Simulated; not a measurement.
# GeH3S (doublet): correlated methods under varied settings at distance Ge1–S2 = 2.460 Å

Aim: run GeH3S (doublet) at one geometry under a spread of methods and options, and see what each costs and gives.

Method: the settings change from run to run; program: unnamed code, Gaussian basis.

17 further runs of the same task are left out: 2 for a mislabelled method, 11 that didn't finish, 4 set aside as unsound or not needed.

## (1) The system

The geometry derives from a PBE0/def2-TZVP stationary point (not a proven minimum). One bond is set to the value named and the two fragments are kept rigid. No spin-orbit coupling is included. The filled d shell of Ge may be among the frozen orbitals whatever the setting's name suggests; the logs give the count.

5 atoms, charge 0, spin multiplicity 2.

Atoms are counted from 1 here; the program's logs count them from 0.

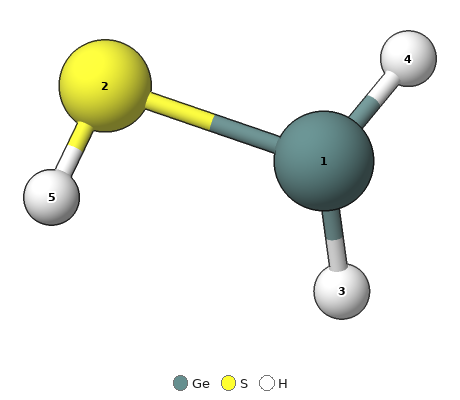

The structure; germanium teal, sulfur yellow, hydrogen white; atoms are numbered from 1 in the order of the file.

## (2) CISD/def2-SVP

File in.yaml:

```yaml
crystal:
  periodic: [false, false, false]
  atoms:
    - {symbol: Ge, position_ang: [0.039732, 0.020894, 0.746521]}
    - {symbol: S, position_ang: [-0.051773, -0.081686, -1.709636]}
    - {symbol: H, position_ang: [-0.841029, 1.193791, 1.247865]}
    - {symbol: H, position_ang: [-0.533679, -1.335172, 1.216430]}
    - {symbol: H, position_ang: [0.158351, 1.234206, -1.876745]}
basis:
  gaussian: {orbitals: def2-SVP}
magnetization: {spin_polarized: false, initial_magnetization: 1}
correlation: {active_space: {ras: {orbitals: [6, 1, 39], electrons: 13, max_holes: 2, max_particles: 2}, fixed_orbitals: true}}
accuracy: high
```

Command:

```
$ dft run in.yaml --threads 1 --pin off --events-out ev --progress --plain --max-ram 2393MiB
```

Log:

```text
Functional definition: HF
  name "HF"
  cite "Fock, Z. Phys. 61, 126 (1930) doi:10.1007/BF01340294"
  parent pbe
  exchange = exact_x
  correlation = 0
1268 factors; integrals over basis functions are off by at most 4.8e-9 eV
mean field evaluation 1: about -67326.1794 eV, gradient 1.4e1 eV
mean field evaluation 2: about -67326.2076 eV, gradient 1.4e1 eV
mean field evaluation 4: about -67327.2389 eV, gradient 2.4e0 eV
mean field evaluation 8: about -67327.2788 eV, gradient 2.2e-1 eV
mean field evaluation 16: about -67327.2795 eV, gradient 7.5e-8 eV
mean field -67327.27945015 eV, -2474.2318837241 hartree, gradient 7.5e-8 eV, S^2 0.750000; 1 other end points of the search recorded, 0 dependent functions left out
reference -67327.27945015 eV, -2474.2318837241 hartree; 26, 25 occupied and 39, 40 virtual orbitals, 1268 factors
state -67333.57002611 eV, -2474.4630581265 hartree
Total energy: -67333.57002611 eV, -2474.4630581265 hartree
```

Wall time 9 s (1 thread of Arm Neoverse V1, shared host).

From the report: 142,786 determinants.

## (3) CCSD on ROHF/cc-pVDZ

Edit in.yaml of step 2 so:

```diff
@@ -9,5 +9,6 @@
 basis:
-  gaussian: {orbitals: def2-SVP}
+  gaussian: {orbitals: cc-pVDZ, fitting: {mean_field: def2-universal-jkfit}}
 magnetization: {spin_polarized: false, initial_magnetization: 1}
-correlation: {active_space: {ras: {orbitals: [6, 1, 39], electrons: 13, max_holes: 2, max_particles: 2}, fixed_orbitals: true}}
+hamiltonian: {pseudopotentials: {relativity: scalar}}
+correlation: {method: ccsd, electrons: valence, diis_vectors: 4}
 accuracy: high
```

The command is unchanged.

Log, shortened:

```text
Functional definition: HF
  name "HF"
  cite "Fock, Z. Phys. 61, 126 (1930) doi:10.1007/BF01340294"
  parent pbe
[...]
448 factors; integrals over basis functions are off by at most 3.7e-1 eV
[...]
mean field -67828.88218147 eV, -2492.6654441012 hartree, gradient 1.8e-8 eV, S^2 0.750000; 2 other end points of the search recorded, 0 dependent functions left out
determinant -67828.88218147 eV, -2492.6654441012 hartree, with singles and doubles -67836.34969829 eV, -2492.9398702828 hartree
determinant -67826.03592568 eV, -2492.5608461304 hartree, with singles and doubles -67833.59637268 eV, -2492.8386874329 hartree
14 core orbitals not correlated: weight in the atoms' cores, before any rotation towards them, 1.000 or more for the frozen orbitals, at most 0.000 for the correlated occupied ones
reference -67828.88218147 eV, -2492.6654441012 hartree; 12, 11 occupied and 34, 35 virtual orbitals, 448 factors
second order -6.42461692 eV of doubles, -0.03305840 eV of singles
cycle   1  -7.46748667 eV  change    3.0e-5 eV  update   1.9e-3
[...]
cycle  21  -7.46848958 eV  change  -2.2e-10 eV  update   1.6e-9
Total energy: -67836.35067105 eV, -2492.9399060311 hartree
Relativity: scalar
```

Run time: 9 s. Hardware: 1 thread of Arm Neoverse V1, shared host.

From the report: correlation -7.4685 eV; T1 0.017; largest double amplitude 0.05.

## (4) CCSDT on UHF/6-31G

File in.yaml:

```yaml
crystal:
  periodic: [false, false, false]
  atoms:
    - {symbol: Ge, position_ang: [0.039732, 0.020894, 0.746521]}
    - {symbol: S, position_ang: [-0.051773, -0.081686, -1.709636]}
    - {symbol: H, position_ang: [-0.841029, 1.193791, 1.247865]}
    - {symbol: H, position_ang: [-0.533679, -1.335172, 1.216430]}
    - {symbol: H, position_ang: [0.158351, 1.234206, -1.876745]}
basis:
  gaussian: {orbitals: 6-31G}
magnetization: {spin_polarized: true, initial_magnetization: 1}
correlation: {method: ccsdt, electrons: outside_noble_gas}
```

The command is unchanged.

Log, shortened:

```text
Functional definition: HF
  name "HF"
  cite "Fock, Z. Phys. 61, 126 (1930) doi:10.1007/BF01340294"
  parent pbe
[...]
888 factors; integrals over basis functions are off by at most 1.1e-7 eV
[...]
mean field -67326.94558586 eV, -2474.2196144377 hartree, gradient 3.2e-6 eV, S^2 0.754525; 0 other end points of the search recorded, 0 dependent functions left out
19 core orbitals not correlated: weight in the atoms' cores, before any rotation towards them, 0.998 or more for the frozen orbitals, at most 0.001 for the correlated occupied ones
reference -67326.94558586 eV, -2474.2196144377 hartree; 7, 6 occupied and 22, 23 virtual orbitals, 888 factors
second order -2.71502457 eV of doubles, -0.00000000 eV of singles
cycle   1  -3.19192295 eV  change   -4.8e-1 eV  update   7.6e-2
[...]
cycle  17  -3.54679529 eV  change    4.7e-7 eV  update   9.6e-7
Total energy: -67330.49238115 eV, -2474.3499567603 hartree
```

It took 12 s on 1 thread of Arm Neoverse V1, shared host.

From the report: ⟨S²⟩ of the determinant 0.755 (pure doublet: 0.75); correlation -3.5468 eV; T1 0.018; largest double amplitude 0.04.

## (5) NEVPT2(11,7)/6-31G

Edit in.yaml of step 4 so:

```diff
@@ -9,4 +9,5 @@
 basis:
-  gaussian: {orbitals: 6-31G}
-magnetization: {spin_polarized: true, initial_magnetization: 1}
-correlation: {method: ccsdt, electrons: outside_noble_gas}
+  gaussian: {orbitals: 6-31G, point_charges: [{charge: 0.50, position_ang: [4.405, -0.737, -0.058]}]}
+magnetization: {spin_polarized: false, initial_magnetization: 1}
+correlation: {method: sc_nevpt2, electrons: outside_noble_gas, active_space: {window: {electrons: 11, orbitals: 7}}}
+scf: {lower_state_search: light}
```

Same command.

Log, shortened:

```text
Functional definition: HF
  name "HF"
  cite "Fock, Z. Phys. 61, 126 (1930) doi:10.1007/BF01340294"
  parent pbe
[...]
487 factors; integrals over basis functions are off by at most 4.0e-4 eV
[...]
mean field -67326.92876736 eV, -2474.2189963692 hartree, gradient 2.0e-6 eV, S^2 0.750000; 1 other end points of the search recorded, 0 dependent functions left out
reference -67326.92876736 eV, -2474.2189963692 hartree; 26, 25 occupied and 22, 23 virtual orbitals, 487 factors
state -67327.46838120 eV, -2474.2388268118 hartree
state -67327.46838120 eV, -2474.2388268118 hartree; corrected -67329.51663400 eV, -2474.3140987140 hartree
state -67327.44811472 eV, -2474.2380820324 hartree
state -67327.44811472 eV, -2474.2380820324 hartree; corrected -67329.59746874 eV, -2474.3170693357 hartree
state -67327.44811472 eV, -2474.2380820324 hartree; corrected -67329.59746874 eV, -2474.3170693357 hartree
state -67327.37697036 eV, -2474.2354675255 hartree
state -67327.37697036 eV, -2474.2354675255 hartree; corrected -67329.49828135 eV, -2474.3134242666 hartree
state -67327.44811472 eV, -2474.2380820324 hartree; corrected -67329.59746874 eV, -2474.3170693357 hartree
WARN: the results are in doubt because another end's mean lies 0.020 eV lower, and its corrected mean 0.081 eV higher
Total energy: -67329.59746874 eV, -2474.3170693357 hartree
In doubt: another end's mean lies 0.020 eV lower, and its corrected mean 0.081 eV higher
```

Wall time 8.5 s (1 thread of Arm Neoverse V1, shared host).

From the report: 147 determinants; active occupations 2.00, 2.00, 2.00, 1.99, 1.96, 1.01, 0.04. The program marks this result as in doubt; its last lines say why.

## (6) CCSDT(Q) on ROHF/STO-3G

File in.yaml:

```yaml
crystal:
  periodic: [false, false, false]
  atoms:
    - {symbol: Ge, position_ang: [0.039732, 0.020894, 0.746521]}
    - {symbol: S, position_ang: [-0.051773, -0.081686, -1.709636]}
    - {symbol: H, position_ang: [-0.841029, 1.193791, 1.247865]}
    - {symbol: H, position_ang: [-0.533679, -1.335172, 1.216430]}
    - {symbol: H, position_ang: [0.158351, 1.234206, -1.876745]}
basis:
  gaussian: {orbitals: STO-3G, fitting: {mean_field: def2-universal-jkfit}}
magnetization: {spin_polarized: false, initial_magnetization: 1}
correlation: {method: ccsdt_q, electrons: outside_noble_gas}
output: {forces: true}
```

Same command.

Log, shortened:

```text
Functional definition: HF
  name "HF"
  cite "Fock, Z. Phys. 61, 126 (1930) doi:10.1007/BF01340294"
  parent pbe
[...]
448 factors; integrals over basis functions are off by at most 1.6e-2 eV
[...]
mean field -66576.03110889 eV, -2446.6240163970 hartree, gradient 1.3e-6 eV, S^2 0.750000; 1 other end points of the search recorded, 0 dependent functions left out
[...]
19 core orbitals not correlated, not the lowest: weight in the atoms' cores, before any rotation towards them, 0.675 or more for the frozen orbitals, at most 0.326 for the correlated occupied ones
reference -66576.03110889 eV, -2446.6240163970 hartree; 7, 6 occupied and 4, 5 virtual orbitals, 448 factors
second order -1.48405303 eV of doubles, -0.00433577 eV of singles
cycle   1  -1.94082665 eV  change   -4.5e-1 eV  update   7.1e-2
[...]
cycle  17  -2.27778573 eV  change    5.8e-7 eV  update   4.7e-7
perturbative correction -0.00066119 eV, -0.0000242981 hartree
[...]
Total energy: -66578.30955581 eV, -2446.7077477769 hartree
Atom 0 at     0.039732     0.020894     0.746521 Å, force    -1.254648    -0.239774    -2.213960 eV/Å
Atom 1 at    -0.051773    -0.081686    -1.709636 Å, force    -0.047236    -0.675360     3.048510 eV/Å
Atom 2 at    -0.841029     1.193791     1.247865 Å, force     0.748087    -1.197832    -0.497746 eV/Å
Atom 3 at    -0.533679    -1.335172     1.216430 Å, force     0.437003     1.352635    -0.390951 eV/Å
Atom 4 at     0.158351     1.234206    -1.876745 Å, force     0.116793     0.760331     0.054146 eV/Å
Dipole moment:     0.083864     0.145853     0.148347 e Å
```

It took 11 s on 1 thread of Arm Neoverse V1, shared host.

From the report: correlation -2.2784 eV; T1 0.020; largest double amplitude 0.08.

## (7) The runs in one table

 † marks a result that the program doubts.

| level | correlated | functions | energy (eV) | time |
| --- | --- | --- | --- | --- |
| CISD/def2-SVP | outside noble gas | 65 | -67333.5700 | 9 s |
| CCSD on ROHF/cc-pVDZ (relativity set) | valence | 60 | -67836.3507 | 9 s |
| CCSDT on UHF/6-31G | outside noble gas | 48 | -67330.4924 | 12 s |
| NEVPT2(11,7)/6-31G (beside a point charge) † | outside noble gas | 48 | -67329.5975 | 8.5 s |
| CCSDT(Q) on ROHF/STO-3G | outside noble gas | 30 | -66578.3096 | 11 s |

## (8) Summary of results

| quantity | value |
| --- | --- |
| runs | 5 |
| quickest | NEVPT2(11,7)/6-31G (beside a point charge) †, 8.5 s |
| slowest | CCSDT on UHF/6-31G, 12 s |

In words: Total energies in different bases, with other cores or another treatment of relativity can't be set against each other. The times lie within a factor of two.
